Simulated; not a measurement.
## Changed inputs in constrained RPA: SrMoO3 (Pm-3m)

Wanted: the sensitivity and cost of U and J for SrMoO3 (Pm-3m).

Method: constrained RPA on LDA, plane waves, PAW.

### Step 1. Starting point

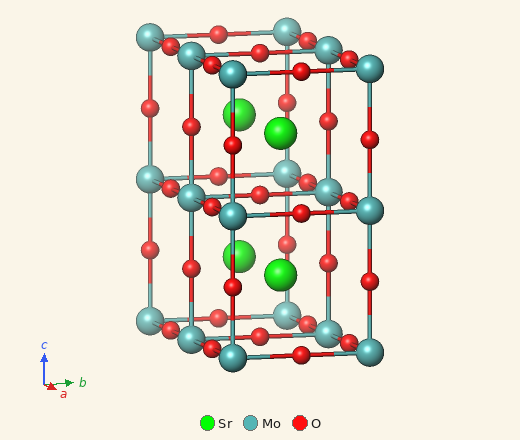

The starting structure, seen slightly off an axis (strontium green, molybdenum teal, oxygen red). 2×1×2 cells are drawn. Some periodic images of atoms are drawn too.

The cell and positions are those that the Materials Project relaxed with its own functionals (PBE, PBE+U or r2SCAN), kept fixed. The program's search for lower electronic states was switched off, so nothing shows that the state found is the lowest. The default PAW set here is soft_2. Its files were made with PBE.

### Step 2. Base: Mo t2g, bands v1 to c2, 6×6×6 mesh, medium accuracy

Constrained RPA screens the interaction with every transition except those inside the target bands, which a later many-body model would treat itself.

Input file input.yaml:

```yaml
crystal:
  lattice:
    - [-4.080579, 0.0, 0.0]
    - [0.0, 0.0, -4.080579]
    - [0.0, -4.080579, 0.0]
  atoms:
    - { symbol: Sr, position: [0.5, 0.5, 0.5] }
    - { symbol: Mo, position: [0.0, 0.0, 0.0] }
    - { symbol: O, position: [0.5, 0.0, 0.0] }
    - { symbol: O, position: [0.0, 0.5, 0.0] }
    - { symbol: O, position: [0.0, 0.0, 0.5] }
kpoints:
  mp_grid: { grid: [6, 6, 6] }
hamiltonian:
  xc: lda
scf:
  occupations: { method: gaussian, width: 0.08 }
  n_extra_bands: 19
  max_iter: 150
  lower_state_search: "off"
output:
  crpa:
    kmesh: [6, 6, 6]
    target_bands: [v1, c2]
    projections: [{ species: Mo, l: d, shell: 4, orbitals: [dxz, dyz, dxy] }]
  local_orbitals:
    kmesh: [6, 6, 6]
    orbitals: [{ species: Mo, l: d, shell: 4, orbitals: [dxz, dyz, dxy] }]
    window: { bands: [v1, c2] }
    seedname: lo
```

The run is started by

```bash
> dft run input.yaml --threads 8 --pin off --max-ram 14745MiB --backend cpu --events-out ev --progress --plain --runs-dir out
```

Numbers of over 12 decimals in the logs are rounded to 6 here.

The program printed:

```text
scf.n_extra_bands = 19 over 21 filled bands (N_el = 42.0): the run solves 40 bands
Engine: dft, aarch64-unknown-linux-gnu
Pseudopotentials: kind: paw
Pseudopotential: Sr, paw, valence charge 10, recommended cutoff 420 eV (normal), Sr.paw
Pseudopotential: Mo, paw, valence charge 14, recommended cutoff 420 eV (normal), Mo.paw
Pseudopotential: O, paw, valence charge 6, recommended cutoff 420 eV (normal), O.paw
Functional definition: SPW92
  exchange = slater_x
  correlation = pw_c
Crystal: 5 atoms, lattice volume = 67.946 Å³
Basis set: ecut = 420 eV, 1357 PW (Γ)
Bands: 40, of which v1, the nominal top of the filled ones, is band 21 counted from 1 (20 counted from 0)
Symmetry: 48 space group operations
Space group: Pm-3m (ITA 221), of the structure as read, at distance tolerance 4.1e-5 Å
k-points: 20 of 216
Non-local potential: Sr, projectors of the file, l = 0: 3, l = 1: 2, l = 2: 2
Non-local potential: Mo, projectors of the file, l = 0: 3, l = 1: 2, l = 2: 2, l = 3: 1
Non-local potential: O, projectors of the file, l = 0: 2, l = 1: 2, l = 2: 1
PAW form: soft (Blöchl's): semilocal exchange-correlation on the pseudo side does not see the compensation charge
PAW frozen core: Sr, regenerated for the run's functional, and the local potential with it (the file was generated under x = pbe(κ = 0.804, μ = 0.219515), c = pbe(β = 0.066725))
PAW frozen core: Mo, regenerated for the run's functional, and the local potential with it (the file was generated under x = pbe(κ = 0.804, μ = 0.219515), c = pbe(β = 0.066725))
PAW frozen core: O, regenerated for the run's functional, and the local potential with it (the file was generated under x = pbe(κ = 0.804, μ = 0.219515), c = pbe(β = 0.066725))
PAW one-centre angular grid: Sr, 110 points (default); XC on 64 Gauss nodes
PAW one-centre angular grid: Mo, 590 points (default); XC on 64 Gauss nodes
PAW one-centre angular grid: O, 110 points (default); XC on 64 Gauss nodes
Initial density: superposition of atomic densities (neutral atoms: chi_scale 0, normalization atom), corrected by the library's trained network
Initial wavefunctions: pseudopotential atomic-orbital guess
Functional: x = slater, c = lda
SCF iter   1: F=—  HF=-9957.666289 eV  |F-HF|=—  |Δ(HF+E_count)|=         —  Δρ=1.58e-2  dr2=1.51e-1  ethr=1.77e-3  ⟨swp⟩=7.8  Hψ=4121  notcnv=0  defer=140
preconditioner: auto → Kerker (q_TF=auto, 2.518 Å⁻¹)  [metal: Δε(μ)=0.049 eV  Ē_g=17.947 eV  σ=0.080 eV  W_gap=0.31  n_scr=18 (ndim 8)  ℏωp=25.5 eV  f_vac=0.004  D(μ)=5.66/eV (n_scr^D=80)]
SCF iter   2: F=—  HF=-9957.640399 eV  |F-HF|=—  |Δ(HF+E_count)|=   2.59e-2  Δρ=8.37e-3  dr2=4.96e-2  ethr=3.61e-4  ⟨swp⟩=1.5  Hψ=982  notcnv=0  defer=185
[...]
SCF 1 converged in 7 iterations: F = -9957.628104 eV  dr2 = 2.13e-8
[...]
NSCF: frozen V_eff on 23 k-points
NSCF: frozen V_eff on 20 k-points
[...]
cRPA screening: q 1/216
cRPA screening: q 2/216
cRPA screening: q 8/216 (q-point 3)
cRPA screening: q 14/216 (q-point 4)
cRPA screening: q 17/216 (q-point 8)
cRPA screening: q 29/216 (q-point 9)
cRPA screening: q 53/216 (q-point 10)
cRPA screening: q 65/216 (q-point 15)
cRPA screening: q 77/216 (q-point 16)
cRPA screening: q 89/216 (q-point 22)
[...]
cRPA screening: q 190/216 (q-point 87)
cRPA screening: q 198/216 (q-point 88)
cRPA screening: q 210/216 (q-point 94)
cRPA screening: q 216/216 (q-point 130)
SCF converged after 7 iterations
Free energy (F): -9957.628104 eV
Harris-Foulkes:  -9957.628104 eV  (|F-HF|=2.22e-9)
Internal energy: -9957.611816 eV  (E = F + TS)
E sigma→0 (E₀):  -9957.619960 eV
Entropy (-TS):   -0.016288 eV (-3.258 meV/atom)
Fermi energy:    12.199073 eV
--- Per-component energies (eV) ---
  E_band       = -230.274637
  E_kinetic    = 1199.852783
  E_local      = -2771.581971  (includes V_loc(G=0)·N_el)
  E_nonlocal   = 500.904288
  E_hartree    = 902.942673
  E_xc         = -568.954835
  E_vxc        = -666.848298  (∫ρ·V_xc dr)
  E_paw        = -6125.839354  (= ΣΔE_a)
  E_vpaw       = -298.494435  (= ΣTr[D̂ρ^β])
  E_aug_tail   = 0.007532  (compensation charges beyond the density's cutoff)
  E_ewald      = -3096.000648
  E_core_change = 1.057716  (= ΣΔE_core)
  E_smearing   = -0.016288  (= −TS)
  E_closure    = 0.000000  (closes the sum)
  Σ components = -9957.628104   (vs F -9957.628104, Δ=0.00e0)
--- Band table (eV; the first three rows and the last of 20) ---
  k-point 0: bands = [... 17 lower, 8.4813, 8.4813, 8.4813, 10.2997, 10.2997, 10.2997, 13.4919, 13.4919, ... 15 higher]
  k-point 1: bands = [... 17 lower, 7.8065, 8.3576, 8.3576, 10.3397, 11.0154, 11.0154, 13.4954, 14.2492, ... 15 higher]
  k-point 2: bands = [... 17 lower, 7.4830, 8.2547, 8.2547, 10.4229, 12.1451, 12.1451, 13.5012, 15.1923, ... 15 higher]
  k-point 19: bands = [... 17 lower, 9.0162, 9.0162, 9.0162, 13.6252, 13.6252, 13.6252, 15.4820, 15.4820, ... 15 higher]
--- cRPA (band scheme, projected local orbitals): target bands 21..23 (1-based), 3 Wannier function(s), 6×6×6 mesh, 46 bands' worth read of 51 solved, ecut_chi 136.0 eV, v(q+G=0) probe_charge, pair densities all_electron ---
  bands read: the sum over 46 bands ends inside a degenerate multiplet in 10 slots, whose members it reads at an even weight; the widest, k=0: bands 45 to 47 (counted from 1) at 2/3 each
  χ-basis size per q: N_G = 232..280
  window electrons = 2.0000, filled by tetrahedron_uncorrected; constrained ε̄⁻¹(q = 0, 0) head = 0.203367; min gauge Gram eig = 0.6140
  Kanamori averages over each shell's own Wannier functions (sites counted from 0, functions from 1):
    Site 1, 4D, 3 of 5 d orbitals (Wannier functions 1, 2, 3; wannier90's mr 2, 3, 5):
      screened: U = 2.9539 eV, U' = 2.3397 eV, J = 0.2918 eV
      screened, to within: U = 3.7e-3 eV, U' = 3.7e-3 eV, J = 4.4e-4 eV
      bare: V = 11.6272 eV, V' = 10.7132 eV, J = 0.4079 eV
  Hermiticity witness max|P − P†| over intra, direct and exchange elements: 3.55e-15 eV (screened), 2.72e-23 eV (bare)
  Reality witness max|Im| over intra, direct and exchange elements: 7.49e-20 eV (screened), 3.90e-19 eV (bare)
```

Run time: 74 s. Hardware: 8 threads of Arm Neoverse V2, shared host; peak memory 0.86 GiB.

The column dr2 measures how far the density is from self-consistency, as an energy; F and HF (Harris–Foulkes) agree once it is small.

Numbers from this step:

- U: 2.954 eV
- U prime (inter-orbital): 2.340 eV
- J: 0.2918 eV
- bare V: 11.63 eV
- bare J: 0.4079 eV
- stated bound on U: 0.003692 eV
- U over bare V: 0.2541
- electrons in the window: 2.000
- head of the constrained inverse dielectric matrix: 0.2034
- least eigenvalue of the projection's overlap: 0.6140
- target functions: 3
- bands in the sums: 46
- r.m.s. miss of the model bands: 0.003153 eV
- width of the target bands: 3.326 eV
- weight of the projected orbitals in the window: 0.7268

On the Mo t2g shell, screening brings the on-site interaction from 11.6 eV down to U = 2.95 eV.

### Step 3. Changed: 4×4×4 mesh

input.yaml, the sections that differ from step 2:

```yaml
output:
  crpa:
    kmesh: [4, 4, 4]
    target_bands: [v1, c2]
    projections: [{ species: Mo, l: d, shell: 4, orbitals: [dxz, dyz, dxy] }]
# crystal, kpoints, hamiltonian, scf: as in step 2
```

The program printed:

```text
[...]
Crystal: 5 atoms, lattice volume = 67.946 Å³
Basis set: ecut = 420 eV, 1357 PW (Γ)
Bands: 40, of which v1, the nominal top of the filled ones, is band 21 counted from 1 (20 counted from 0)
Symmetry: 48 space group operations
[...]
k-points: 20 of 216
[...]
SCF iter   1: F=—  HF=-9957.666289 eV  |F-HF|=—  |Δ(HF+E_count)|=         —  Δρ=1.58e-2  dr2=1.51e-1  ethr=1.77e-3  ⟨swp⟩=7.8  Hψ=4121  notcnv=0  defer=140
[...]
SCF iter   7: F=-9957.628104 eV  HF=-9957.628104 eV  |F-HF|=2.22e-9  |Δ(HF+E_count)|=   5.75e-7  Δρ=6.26e-6  dr2=2.13e-8  ethr=2.38e-10  ⟨swp⟩=10.6  Hψ=4622  notcnv=0
SCF 1 converged in 7 iterations: F = -9957.628104 eV  dr2 = 2.13e-8
[...]
NSCF: frozen V_eff on 10 k-points
[...]
cRPA screening: q 1/64
cRPA screening: q 2/64
cRPA screening: q 8/64 (q-point 3)
cRPA screening: q 11/64 (q-point 6)
cRPA screening: q 23/64 (q-point 7)
cRPA screening: q 35/64 (q-point 11)
cRPA screening: q 38/64 (q-point 22)
cRPA screening: q 46/64 (q-point 23)
cRPA screening: q 58/64 (q-point 27)
cRPA screening: q 64/64 (q-point 43)
SCF converged after 7 iterations
Free energy (F): -9957.628104 eV
[...]
Internal energy: -9957.611816 eV  (E = F + TS)
E sigma→0 (E₀):  -9957.619960 eV
Entropy (-TS):   -0.016288 eV (-3.258 meV/atom)
Fermi energy:    12.199073 eV
[...]
--- Band table (eV; the first three rows and the last of 20) ---
  k-point 0: bands = [... 17 lower, 8.4813, 8.4813, 8.4813, 10.2997, 10.2997, 10.2997, 13.4919, 13.4919, ... 15 higher]
  k-point 1: bands = [... 17 lower, 7.8065, 8.3576, 8.3576, 10.3397, 11.0154, 11.0154, 13.4954, 14.2492, ... 15 higher]
  k-point 2: bands = [... 17 lower, 7.4830, 8.2547, 8.2547, 10.4229, 12.1451, 12.1451, 13.5012, 15.1923, ... 15 higher]
  k-point 19: bands = [... 17 lower, 9.0162, 9.0162, 9.0162, 13.6252, 13.6252, 13.6252, 15.4820, 15.4820, ... 15 higher]
[...]
χ-basis size per q: N_G = 232..280
[...]
Site 1, 4D, 3 of 5 d orbitals (Wannier functions 1, 2, 3; wannier90's mr 2, 3, 5):
      screened: U = 2.9213 eV, U' = 2.3047 eV, J = 0.2928 eV
      screened, to within: U = 3.7e-3 eV, U' = 3.7e-3 eV, J = 4.5e-4 eV
      bare: V = 11.6878 eV, V' = 10.7705 eV, J = 0.4096 eV
[...]
```

It took 13 s on 8 threads; peak memory 0.65 GiB; 95 s of CPU time.

Numbers from this step:

| Quantity | Value |
| --- | --- |
| U | 2.921 eV |
| U prime (inter-orbital) | 2.305 eV |
| J | 0.2928 eV |
| bare V | 11.69 eV |
| bare J | 0.4096 eV |
| stated bound on U | 0.003607 eV |
| U over bare V | 0.2499 |
| electrons in the window | 2.000 |
| head of the constrained inverse dielectric matrix | 0.1882 |
| least eigenvalue of the projection's overlap | 0.6140 |
| target functions | 3 |
| bands in the sums | 46 |
| width of the target bands | 3.326 eV |
| weight of the projected orbitals in the window | 0.7268 |

On the Mo t2g shell, screening brings the on-site interaction from 11.7 eV down to U = 2.92 eV.

### Step 4. Changed: 2×2×2 mesh

Changes to input.yaml since step 3:

```diff
@@ -22,3 +22,3 @@
   crpa:
-    kmesh: [4, 4, 4]
+    kmesh: [2, 2, 2]
     target_bands: [v1, c2]
```

The program printed:

```text
[...]
Crystal: 5 atoms, lattice volume = 67.946 Å³
Basis set: ecut = 420 eV, 1357 PW (Γ)
Bands: 40, of which v1, the nominal top of the filled ones, is band 21 counted from 1 (20 counted from 0)
Symmetry: 48 space group operations
[...]
k-points: 20 of 216
[...]
k-point 19: bands = [... 17 lower, 9.0162, 9.0162, 9.0162, 13.6252, 13.6252, 13.6252, 15.4820, 15.4820, ... 15 higher]
[...]
χ-basis size per q: N_G = 232..280
[...]
Site 1, 4D, 3 of 5 d orbitals (Wannier functions 1, 2, 3; wannier90's mr 2, 3, 5):
      screened: U = 3.2105 eV, U' = 2.5417 eV, J = 0.3163 eV
      screened, to within: U = 4.1e-3 eV, U' = 4.1e-3 eV, J = 5.0e-4 eV
      bare: V = 12.4448 eV, V' = 11.4696 eV, J = 0.4394 eV
[...]
[key lines of the parts left out:]
SCF converged after 7 iterations
Free energy (F): -9957.628104 eV
Fermi energy:    12.199073 eV
```

Elapsed: 2.6 s, on 8 threads; peak memory 0.56 GiB; 15 s of CPU time.

Numbers from this step:

```yaml
u: 3.210 eV
u_prime_inter_orbital: 2.542 eV
j: 0.3163 eV
bare_v: 12.44 eV
bare_j: 0.4394 eV
stated_bound_on_u: 0.004044 eV
u_over_bare_v: 0.2580
electrons_in_the_window: 2.000
head_of_the_constrained_inverse_dielectric_matrix: 0.1660
least_eigenvalue_of_the_projection_s_overlap: 0.6140
target_functions: 3
bands_in_the_sums: 46
width_of_the_target_bands: 3.326 eV
weight_of_the_projected_orbitals_in_the_window: 0.7268
```

On the Mo t2g shell, screening brings the on-site interaction from 12.4 eV down to U = 3.21 eV.

### Step 5. Changed: sums over states

Changes to input.yaml since step 4:

```diff
@@ -22,4 +22,7 @@
   crpa:
-    kmesh: [2, 2, 2]
+    kmesh: [6, 6, 6]
     target_bands: [v1, c2]
     projections: [{ species: Mo, l: d, shell: 4, orbitals: [dxz, dyz, dxy] }]
+    accuracy: sum_over_states
+    n_empty_bands: 21
+    ecut_chi: 136
```

The program printed:

```text
[...]
Crystal: 5 atoms, lattice volume = 67.946 Å³
Basis set: ecut = 420 eV, 1357 PW (Γ)
Bands: 40, of which v1, the nominal top of the filled ones, is band 21 counted from 1 (20 counted from 0)
Symmetry: 48 space group operations
[...]
k-points: 20 of 216
[...]
χ-basis size per q: N_G = 232..280
[...]
U and J over all bands: no bound (output.crpa.accuracy: sum_over_states); those below are of the sums over the bands read on the sphere of ecut_chi, with what the atoms add
[...]
Site 1, 4D, 3 of 5 d orbitals (Wannier functions 1, 2, 3; wannier90's mr 2, 3, 5):
      screened: U = 3.1276 eV, U' = 2.4310 eV, J = 0.3269 eV
      bare: V = 11.6272 eV, V' = 10.7132 eV, J = 0.4079 eV
[...]
[key lines of the parts left out:]
SCF converged after 7 iterations
Free energy (F): -9957.628104 eV
Fermi energy:    12.199073 eV
```

Elapsed: 7.6 s, on 8 threads; peak memory 0.67 GiB; 49 s of CPU time.

This variant gives U = 3.13 eV against 2.95 eV. It is a finite sum over empty states with no bound on its error and stays out of the table below.

### Step 6. Changed: sums over states on smooth products

Changes to input.yaml since step 5:

```diff
@@ -26,3 +26,4 @@
     accuracy: sum_over_states
-    n_empty_bands: 21
+    pair_densities: pseudo
+    n_empty_bands: 42
     ecut_chi: 136
```

The program printed:

```text
[...]
Crystal: 5 atoms, lattice volume = 67.946 Å³
Basis set: ecut = 420 eV, 1357 PW (Γ)
Bands: 40, of which v1, the nominal top of the filled ones, is band 21 counted from 1 (20 counted from 0)
Symmetry: 48 space group operations
[...]
k-points: 20 of 216
[...]
k-point 2: bands = [... 17 lower, 7.4830, 8.2547, 8.2547, 10.4229, 12.1451, 12.1451, 13.5012, 15.1923, ... 15 higher]
  k-point 19: bands = [... 17 lower, 9.0162, 9.0162, 9.0162, 13.6252, 13.6252, 13.6252, 15.4820, 15.4820, ... 15 higher]
[...]
χ-basis size per q: N_G = 232..280
[...]
Site 1, 4D, 3 of 5 d orbitals (Wannier functions 1, 2, 3; wannier90's mr 2, 3, 5):
      screened: U = 3.0693 eV, U' = 2.3556 eV, J = 0.3374 eV
      bare: V = 11.6272 eV, V' = 10.7132 eV, J = 0.4079 eV
[...]
[key lines of the parts left out:]
SCF converged after 7 iterations
Free energy (F): -9957.628104 eV
Fermi energy:    12.199073 eV
```

The job ended after 10 s (8 threads; peak memory 0.72 GiB).

This variant gives U = 3.07 eV against 2.95 eV. It is a finite sum over empty states with no bound on its error and stays out of the table below.

[end of part 1 of 2]

[Paths, hosts, dates, memory and timing lines, banners, echoed tables and standing remarks are left out of the program output.]

[Logs are printed without paths, hosts, clocks, repeated set-up lines and the standing remarks that a program may print on its own settings, such as how far it seeks lower states.]

[Runs of the session that timed out or met a known fault of the program may be left out.]

[Hosts, paths, dates, database ids (printed as entryN), source tags and the programs' standing remarks are cut or masked in the printed files.]
